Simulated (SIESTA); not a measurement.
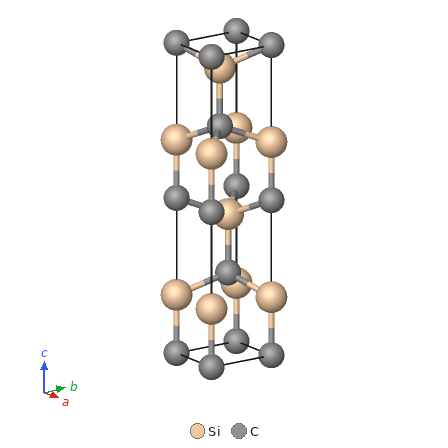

System: SiC, space group P6_3mc (No. 186). The picture shows the conventional cell.

Structure:
```cif
data_structure
_symmetry_space_group_name_H-M 'P 1'
_symmetry_Int_Tables_number 1
_cell_length_a 3.0757
_cell_length_b 3.0757
_cell_length_c 10.0706
_cell_angle_alpha 90.000
_cell_angle_beta 90.000
_cell_angle_gamma 120.000
_cell_volume 82.50
loop_
_atom_site_label
_atom_site_type_symbol
_atom_site_fract_x
_atom_site_fract_y
_atom_site_fract_z
_atom_site_occupancy
Si1 Si 0.00000 0.00000 0.18789 1
Si2 Si 0.00000 0.00000 0.68789 1
Si3 Si 0.33333 0.66667 0.43784 1
Si4 Si 0.66667 0.33333 0.93784 1
C1 C 0.00000 0.00000 0.00046 1
C2 C 0.00000 0.00000 0.50046 1
C3 C 0.33333 0.66667 0.24980 1
C4 C 0.66667 0.33333 0.74980 1
```

Computed with SIESTA 5.4.2: DFT in numerical atomic orbitals with pseudopotentials, no spin polarisation; energies at scaled volumes of the given cell, shape and fractions fixed, counted from the fit's minimum, third-order Birch-Murnaghan fit. Level: revPBE with D3.

- k mesh: 10×10×3
- occupations: Fermi–Dirac
- smearing width: 0.05 eV
- potentials: PseudoDojo 0.4 standard NC
- program settings: basis DZP, mesh cutoff 500 Ry

What does the calculation give for the energy against volume? The volume takes the values 9.69, 9.90, 10.11, 10.31, 10.52, 10.73, 10.93 Å³/atom.

A third-order Birch–Murnaghan fit gives V0 = 10.50 Å³/atom, B0 = 221 GPa and B′ = 3.8. The energy is 47.90 meV/atom at volume 9.69 Å³/atom and 11.67 meV/atom at 10.93 Å³/atom; the lowest computed point is at volume 10.52 Å³/atom (0.01 meV/atom).

| volume (Å³/atom) | energy (meV/atom) |
| --- | --- |
| 9.69 | 47.90 |
| 9.90 | 25.52 |
| 10.11 | 10.58 |
| 10.31 | 2.32 |
| 10.52 | 0.01 |
| 10.73 | 3.30 |
| 10.93 | 11.67 |

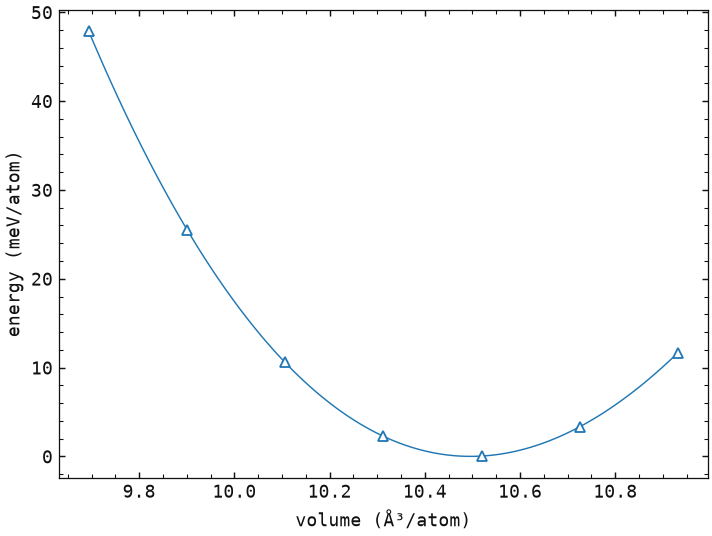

Limits of the calculation: shape and atomic fractions are frozen while scaling, which makes layered, chain and framework solids too stiff.

Time and hardware: the revPBE+D3 equation of state behind this (8 atoms in its input) needed 19 min on one thread of Arm Neoverse V1. The host was shared with other jobs, which can slow a run.
